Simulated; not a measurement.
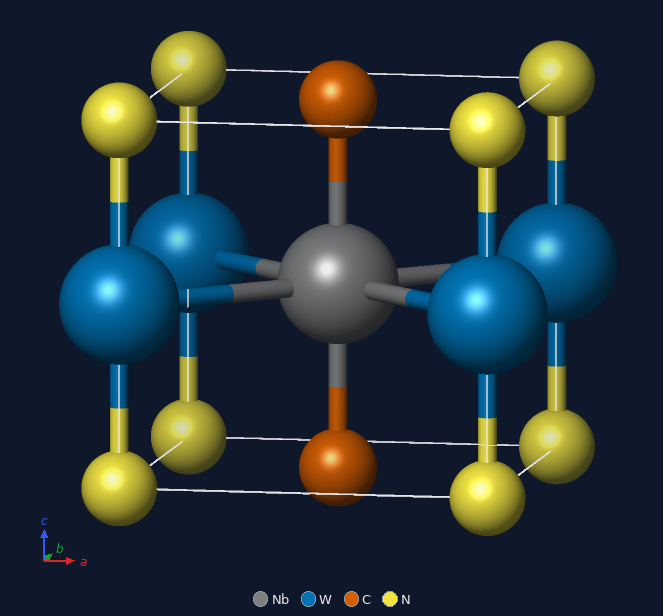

The figure gives a ball-and-stick picture of the atoms, viewed slightly off an axis. The edges of the conventional unit cell are marked. Cell: a = 3.99 Å, b = 3.99 Å, c = 3.96 Å, α = 90.00°, β = 90.00°, γ = 90.00°.

The cell started as a structure type filled with these elements by a generator (whether the compound takes this form wasn't checked). Earlier steps of the study, as a rule a relaxation of our own, may have changed the cell and positions, so they can lie some per cent off the listed ones. An electronic-structure calculation with the program was run on it.

Explain the picture.

Answer. The formula is NbWCN. The lattice is primitive tetragonal and the space group P4/mmm (No. 123). One cell contains 1 Nb, 1 W, 1 C, 1 N, 4 atoms in all. Nb bonds to four W and two C in a distorted octahedral arrangement (about 2.8 Å to W, 2.0 Å to C). W bonds to four Nb and two N in a distorted octahedral arrangement (about 2.8 Å to Nb, 2.0 Å to N). The coordination shell of C holds two Nb in a linear arrangement at about 2.0 Å. The neighbours of N are two W in a linear arrangement at about 2.0 Å. The bonds build a three-dimensional framework.

Theory: DFT PBE, scalar-relativistic, plane waves, PAW. Numerical settings: a basis cut at 420 eV, k-grid 12×12×12, Gaussian smearing of 0.1 eV, no spin polarisation.

Classify it as metallic or gapped, with the value.

Answer. A metal: bands cross the Fermi level.

What are the atomic charges by Bader's partition?

Answer. Nb +1.07 e; W +0.68 e; C -0.70 e; N -1.04 e.

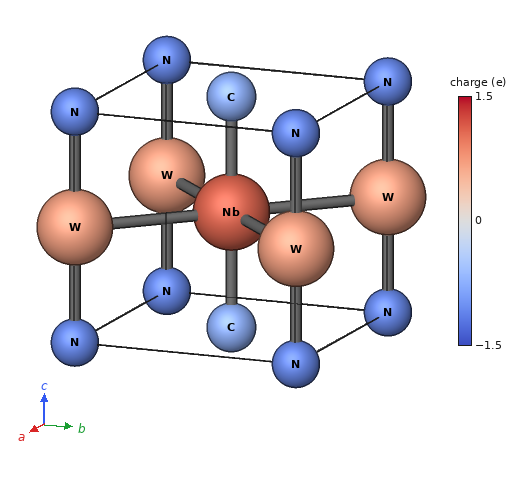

The atoms coloured by those charges. The run's cell of 4 atoms is drawn.

Is the structure in equilibrium?

Answer. Yes. All forces vanish to within 0.01 eV/Å. The pressure is 0.0 GPa, close to zero.

Time and hardware: the PBE single point behind this (4 atoms in its input) took 1.8 min of wall time on one thread of AMD EPYC 7R43 (Zen 3), with a peak memory of 0.64 GiB. The command was `dft run input.yaml --threads 1 --pin off --max-ram 2560MiB --backend cpu --events-out ev --progress --plain --runs-dir out`. The host was shared with other jobs. The program was a development build.
